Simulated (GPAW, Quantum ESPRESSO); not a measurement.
# Bi2O3 (P-3m1): the O K absorption edge, part 4 of 6

Do two independent programs agree on the O K edge of Bi2O3 (P-3m1)? The same cell and functional are run with XSpectra and with GPAW.

Quantum ESPRESSO 7.5 and GPAW 26.7.0; core-hole supercells, plane-wave PAW LDA.

So far. Step 8 (Spectrum with FCH, O atom 3 (Quantum ESPRESSO)): The hole costs E(hole) − E(ground) = 520.60 eV, and the lowest empty level of the hole cell lies at 12.01 eV, which puts the zero at 532.61 eV. One term is added: -8.83 eV, since the hole is spin-paired here and a spin-polarised one costs that much less in the free atom (computed apart). The photon energy is then 523.78 eV.

## (12) Ground state of the crystal (GPAW)

Level of this step: plane-wave PAW DFT, LDA, self-consistent field (GPAW).

The second program starts from its own ground state, on the same cell and functional.

scf.py

```python
import numpy as np
from ase import Atoms
from ase.parallel import parprint, paropen
from gpaw import GPAW, PW, FermiDirac, Mixer, MixerDif, setup_paths
from gpaw.test import gen
setup_paths.insert(0, '.')
gen('O', name='nch1s', xcname='LDA', corehole=(1, 0, 0), write_xml=True)
from gpaw.mpi import world
world.barrier()

atoms = Atoms('Bi2O3',
    cell=[[3.85352317, 0, 0],
     [-1.92676158, 3.33724896, 0],
     [0, 0, 5.92725986]],
    scaled_positions=[[0.33333333, 0.66666667, 0.24351765],
     [0.66666667, 0.33333333, 0.75648235],
     [0, 0, 0],
     [0.33333333, 0.66666667, 0.63151871],
     [0.66666667, 0.33333333, 0.36848129]],
    pbc=True)
atoms.calc = calc = GPAW(legacy_gpaw=True, mode=PW(500, force_complex_dtype=True), xc='LDA', setups={2: 'nch1s'},
    kpts={'size': (7, 7, 4), 'gamma': True}, occupations=FermiDirac(0.05),
    charge=0, mixer=Mixer(0.1, 5, 50), maxiter=150,
    convergence={'density': 0.0001, 'eigenstates': 1e-6}, txt='scf.txt')
energy = atoms.get_potential_energy() + calc.get_reference_energy()
ef = calc.get_fermi_level()
out = dict(energy=energy, fermi=ef, forces=atoms.get_forces().tolist())
parprint(f'all-electron energy {energy:.4f} eV, Fermi level {ef:.4f} eV')
ev = np.array([[calc.get_eigenvalues(k, s) for k in range(len(calc.get_ibz_k_points()))] for s in range(calc.get_number_of_spins())])
out['homo'], out['lumo'], out['counts'] = ev[ev < ef].max(), ev[ev > ef].min(), sorted(set((ev < ef).sum((0, 2)).tolist()))
out['filled'] = (ev[:, 0] < ef).sum(1).tolist()
import json
with paropen('out.json', 'w') as f:
    json.dump(out, f)
```

The run is started by

```sh
$ OMP_NUM_THREADS=1 mpirun -n 4 gpaw python scf.py
```

Numbers of over 12 decimals in the logs are rounded to 6 here.

The log of the run:

```text
Input parameters:
  convergence: {density: 0.0001,
                eigenstates: 1e-06}
  kpts: {gamma: True,
         size: (7, 7, 4)}
  maxiter: 150
  mixer: {backend: pulay,
          beta: 0.1,
          method: separate,
          nmaxold: 5,
          weight: 50}
  mode: {ecut: 500.0,
         force_complex_dtype: True,
         name: pw}
  occupations: {fixmagmom: False,
                name: fermi-dirac,
[...]
2s(2) :    -0.872866     1.079797
*s    :     0.127134
2p(4) :    -0.337925     0.876472
*p    :     0.662075
*d    :     0.000000
--------------------------------

Diagonalizing with gridspacing h=0.050

state   all-electron     PAW
-------------------------------
2s:      -0.872866    -0.873954
2p:      -0.337925    -0.341740
*d:                    0.050276
*f:                    0.077289
-------------------------------
all-electron energy -1175193.7079 eV, Fermi level 7.6508 eV
[key lines of the parts left out:]
Converged after 15 iterations.
Dipole moment: (-0.000000, 0.000000, 0.000000) |e|*Ang
Free energy:    -33.288389
Fermi level: 7.65084
```

The mesh shows a gap of 1.23 eV, so the hole is first treated in a charged cell, without the excited electron.

## (13) Spectrum without a core hole, O atom 3 (GPAW)

Without a hole the spectrum is the empty density of states of the right symmetry on the absorber, weighted by matrix elements. It needs only the small cell and serves as the baseline. The data set with a hole of occupation 0 only carries the core orbital.

xas.py

```python
import numpy as np
from ase import Atoms
from ase.parallel import parprint, paropen
from gpaw import GPAW, PW, FermiDirac, Mixer, MixerDif, setup_paths
from gpaw.test import gen
setup_paths.insert(0, '.')
gen('O', name='nch1s', xcname='LDA', corehole=(1, 0, 0), write_xml=True)
from gpaw.mpi import world
world.barrier()

atoms = Atoms('Bi2O3',
    cell=[[3.85352317, 0, 0],
     [-1.92676158, 3.33724896, 0],
     [0, 0, 5.92725986]],
    scaled_positions=[[0.33333333, 0.66666667, 0.24351765],
     [0.66666667, 0.33333333, 0.75648235],
     [0, 0, 0],
     [0.33333333, 0.66666667, 0.63151871],
     [0.66666667, 0.33333333, 0.36848129]],
    pbc=True)
atoms.calc = calc = GPAW(legacy_gpaw=True, mode=PW(500, force_complex_dtype=True), xc='LDA', setups={2: 'nch1s'},
    kpts={'size': (7, 7, 4), 'gamma': True}, occupations=FermiDirac(0.02),
    charge=0, mixer=Mixer(0.1, 5, 50), maxiter=150,
    convergence={'density': 0.0001, 'eigenstates': 1e-6}, txt='scf.txt')
energy = atoms.get_potential_energy() + calc.get_reference_energy()
ef = calc.get_fermi_level()
out = dict(energy=energy, fermi=ef, forces=atoms.get_forces().tolist())
parprint(f'all-electron energy {energy:.4f} eV, Fermi level {ef:.4f} eV')
ev = np.array([[calc.get_eigenvalues(k, s) for k in range(len(calc.get_ibz_k_points()))] for s in range(calc.get_number_of_spins())])
out['homo'], out['lumo'], out['counts'] = ev[ev < ef].max(), ev[ev > ef].min(), sorted(set((ev < ef).sum((0, 2)).tolist()))
out['filled'] = (ev[:, 0] < ef).sum(1).tolist()

from ase.units import Ha
from gpaw.xas import dipole_matrix_elements
nb = int(calc.get_number_of_electrons() / 2) + 49
top, nb = nb, nb + 8 + nb // 12
nscf = calc.fixed_density(kpts={'size': (7, 7, 4), 'gamma': True}, nbands=nb,
    convergence={'bands': top, 'eigenstates': 5e-3}, maxiter=60, txt='nscf.txt')
cell = atoms.cell.array
ops = [cell.T @ U.T @ np.linalg.inv(cell.T) for U in nscf.wfs.kd.symmetry.op_scc]
filled = [24]  # bands filled in the ground state, by spin
E = np.arange(-25, 34, 0.1)
fwhm = np.interp(E, [4, 25], [0.9, 3.5])
Y, X, zero, highest = 0, 0, 1e9, 1e9
for spin in range(nscf.get_number_of_spins()):
    wfs = nscf.wfs
    mine = wfs.bd.get_slice()  # this rank's bands
    A = dipole_matrix_elements(wfs.setups[2])
    eps = np.zeros((wfs.kd.nibzkpts, nb))
    d = np.zeros((3, A.shape[1], wfs.kd.nibzkpts, nb), complex)
    for kpt in wfs.kpt_u:
        if kpt.s == spin and 2 in kpt.P_ani:
            eps[kpt.k, mine] = kpt.eps_n * Ha
            d[:, :, kpt.k, mine] = (kpt.weight * wfs.nspins / 2) ** 0.5 * np.inner(A, kpt.P_ani[2])
    world.sum(eps)
    world.sum(d)
    T = np.einsum('amkn,bmkn->abkn', d, d.conj()).real
    T = sum(np.einsum('ai,ijkn,bj->abkn', R, T, R) for R in ops) / len(ops)
    empty = np.ones_like(eps, bool) & (np.arange(nb) >= filled[spin])
    zero, highest = min(zero, eps[empty].min()), min(highest, eps[:, top - 1].min())
    lines = [(eps, T, empty)] if spin == 0 else lines + [(eps, T, empty)]
for eps, T, empty in lines:
    f = np.einsum('aakn->akn', T).reshape(3, -1)
    x = eps.ravel() - zero
    w = np.interp(x, E, fwhm) / 2.35482
    g = np.exp(-0.5 * ((E[:, None] - x) / w) ** 2) / (w * (2 * np.pi) ** 0.5)
    Y = Y + (f * empty.ravel()) @ g.T
    X = X + (f * ~empty.ravel()) @ g.T
out.update(E=E.round(2).tolist(), xas=Y.tolist(), xes=X.tolist(), zero=zero, valid=highest - zero, nk=len(eps), nb=nb)
for i in range(0, len(E), 10):
    parprint(f'{E[i]:7.2f}', *(f'{v:10.3e}' for v in Y[:, i]))
import json
with paropen('out.json', 'w') as f:
    json.dump(out, f)
```

The run is started by

```sh
$ OMP_NUM_THREADS=1 mpirun -n 4 gpaw python xas.py
```

The log of the run:

```text
Input parameters:
  convergence: {density: 0.0001,
                eigenstates: 1e-06}
  kpts: {gamma: True,
         size: (7, 7, 4)}
  maxiter: 150
  mixer: {backend: pulay,
          beta: 0.1,
          method: separate,
          nmaxold: 5,
          weight: 50}
  mode: {ecut: 500.0,
         force_complex_dtype: True,
         name: pw}
  occupations: {fixmagmom: False,
                name: fermi-dirac,
[...]
*p    :     0.662075
*d    :     0.000000
--------------------------------

Diagonalizing with gridspacing h=0.050

state   all-electron     PAW
-------------------------------
2s:      -0.872866    -0.873954
2p:      -0.337925    -0.341740
*d:                    0.050276
*f:                    0.077289
-------------------------------
all-electron energy -1175193.7079 eV, Fermi level 7.4547 eV
[...]
32.00  5.251e-05  5.251e-05  6.201e-05
  33.00  5.336e-05  5.336e-05  5.123e-05
[key lines of the parts left out:]
Converged after 15 iterations.
Dipole moment: (-0.000000, 0.000000, 0.000000) |e|*Ang
Free energy:    -33.288389
Fermi level: 7.45466
```

The O K spectrum, O atom 3, no core hole (energy from the lowest empty level; intensity scaled to a mean of 1 over the first 20 eV; polarised curves are means over the symmetry-equivalent atoms):

```csv
E (eV),isotropic,ε ⊥ c,ε ∥ c
-2.0,0.00,0.00,0.00
-0.5,0.01,0.00,0.01
1.0,0.87,0.78,1.04
2.5,1.89,2.06,1.55
4.0,3.61,3.75,3.33
5.5,0.53,0.49,0.60
7.0,0.26,0.18,0.41
8.5,0.15,0.11,0.22
10.0,0.34,0.29,0.46
11.5,0.64,0.52,0.88
13.0,1.00,0.85,1.29
14.5,1.12,1.32,0.74
16.0,0.94,1.20,0.43
17.5,0.78,0.93,0.50
19.0,0.74,0.69,0.86
20.5,0.77,0.70,0.92
22.0,0.80,0.80,0.79
23.5,0.93,0.90,0.99
25.0,0.95,0.87,1.10
26.5,0.65,0.61,0.72
28.0,0.48,0.48,0.48
29.5,0.53,0.49,0.59
31.0,0.60,0.54,0.72
```

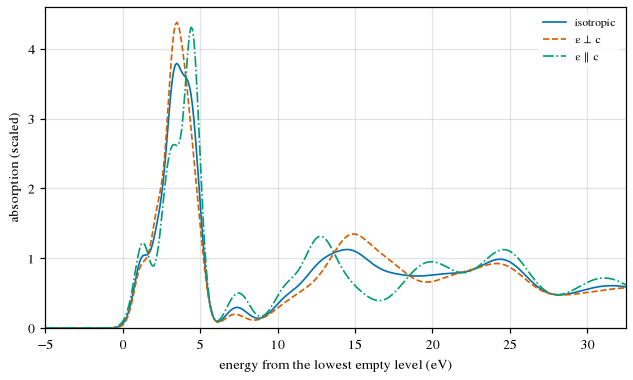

The O K edge, O atom 3, no core hole: main maxima at 3.5, 7.4 and 14.5 eV.

Main maxima below 24 eV (height): 3.5 eV (3.79), 7.4 eV (0.29) and 14.5 eV (1.12). 

The same matrix elements for filled bands give the O K emission of O atom 3 (ground-state approximation; energy from the lowest empty level, largest value 1):

```csv
E (eV),emission
-24.0,0.00
-22.5,0.00
-21.0,0.00
-19.5,0.00
-18.0,0.00
-16.5,0.00
-15.0,0.00
-13.5,0.00
-12.0,0.01
-10.5,0.01
-9.0,0.00
-7.5,0.02
-6.0,0.12
-4.5,0.20
-3.0,1.00
-1.5,0.44
0.0,0.00
1.5,0.00
3.0,0.00
```

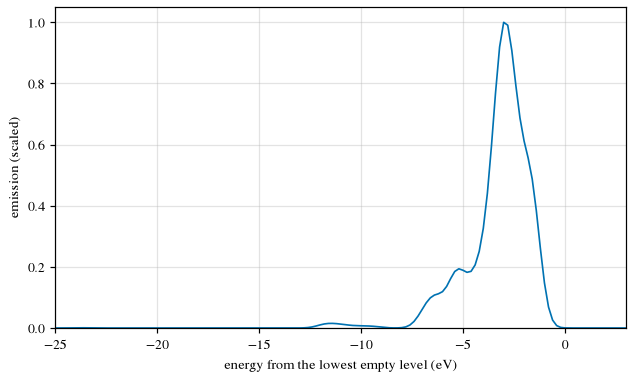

X-ray emission from the filled bands.

Emission maxima: -3.0 eV (1.00).

## (14) Supercell without a hole, the energy reference (GPAW)

Total energies of two programs can't be mixed, so the cell and mesh of GPAW's hole run get a reference energy of their own.

scf.py: that of step 12 with these lines changed.

```diff
@@ -10,14 +10,24 @@
 
-atoms = Atoms('Bi2O3',
-    cell=[[3.85352317, 0, 0],
-     [-1.92676158, 3.33724896, 0],
-     [0, 0, 5.92725986]],
-    scaled_positions=[[0.33333333, 0.66666667, 0.24351765],
-     [0.66666667, 0.33333333, 0.75648235],
+atoms = Atoms('Bi6O9',
+    cell=[[-5.78028475, 3.33724896, 0],
+     [-5.78028475, -3.33724896, 0],
+     [3.85352317, 0, 5.92725986]],
+    scaled_positions=[[0.41450588, 0.74783922, 0.24351765],
+     [0.74783922, 0.08117255, 0.24351765],
+     [0.08117255, 0.41450588, 0.24351765],
+     [0.25216078, 0.91882745, 0.75648235],
+     [0.58549412, 0.25216078, 0.75648235],
+     [0.91882745, 0.58549412, 0.75648235],
      [0, 0, 0],
-     [0.33333333, 0.66666667, 0.63151871],
-     [0.66666667, 0.33333333, 0.36848129]],
+     [0.33333333, 0.33333333, 0],
+     [0.66666667, 0.66666667, 0],
+     [0.54383957, 0.8771729, 0.63151871],
+     [0.8771729, 0.21050624, 0.63151871],
+     [0.21050624, 0.54383957, 0.63151871],
+     [0.1228271, 0.78949376, 0.36848129],
+     [0.45616043, 0.1228271, 0.36848129],
+     [0.78949376, 0.45616043, 0.36848129]],
     pbc=True)
-atoms.calc = calc = GPAW(legacy_gpaw=True, mode=PW(500, force_complex_dtype=True), xc='LDA', setups={2: 'nch1s'},
-    kpts={'size': (7, 7, 4), 'gamma': True}, occupations=FermiDirac(0.05),
+atoms.calc = calc = GPAW(legacy_gpaw=True, mode=PW(500, force_complex_dtype=True), xc='LDA', setups={6: 'nch1s'},
+    kpts={'size': (4, 4, 4), 'gamma': True}, occupations=FermiDirac(0.02),
     charge=0, mixer=Mixer(0.1, 5, 50), maxiter=150,
```

The run is started by

```sh
$ OMP_NUM_THREADS=1 mpirun -n 4 gpaw python scf.py
```

The log of the run:

```text
Input parameters:
  convergence: {density: 0.0001,
                eigenstates: 1e-06}
  kpts: {gamma: True,
         size: (4, 4, 4)}
  maxiter: 150
  mixer: {backend: pulay,
          beta: 0.1,
          method: separate,
          nmaxold: 5,
          weight: 50}
  mode: {ecut: 500.0,
         force_complex_dtype: True,
         name: pw}
  occupations: {fixmagmom: False,
                name: fermi-dirac,
[...]
2s(2) :    -0.872866     1.079797
*s    :     0.127134
2p(4) :    -0.337925     0.876472
*p    :     0.662075
*d    :     0.000000
--------------------------------

Diagonalizing with gridspacing h=0.050

state   all-electron     PAW
-------------------------------
2s:      -0.872866    -0.873954
2p:      -0.337925    -0.341740
*d:                    0.050276
*f:                    0.077289
-------------------------------
all-electron energy -3525581.1146 eV, Fermi level 7.5583 eV
[key lines of the parts left out:]
Converged after 15 iterations.
Dipole moment: (0.000000, -0.000000, 0.000000) |e|*Ang
Free energy:    -99.855978
Fermi level: 7.55834
```

Reference energy: -3525581.115 eV with the cores included.

(Part 4 of 6 ends here.)

[Banner, clock and machine lines of the logs are left out without a mark of their own.]

[Logs are printed without paths, hosts, clocks, repeated set-up lines and the standing remarks that a program may print on its own settings, such as how far it seeks lower states.]

[Hosts, paths, dates, database ids (printed as entryN), source tags and the programs' standing remarks are cut or masked in the printed files.]

[Lists of maxima count a maximum above −3 eV only where it reaches 4 % of the highest in the window and stands out from its surroundings by 2 % of it (1.5 % where it reaches 55 %); shoulders and weaker maxima are passed over, and of the rest the first, up to two pre-edge ones and the few strongest are named.]
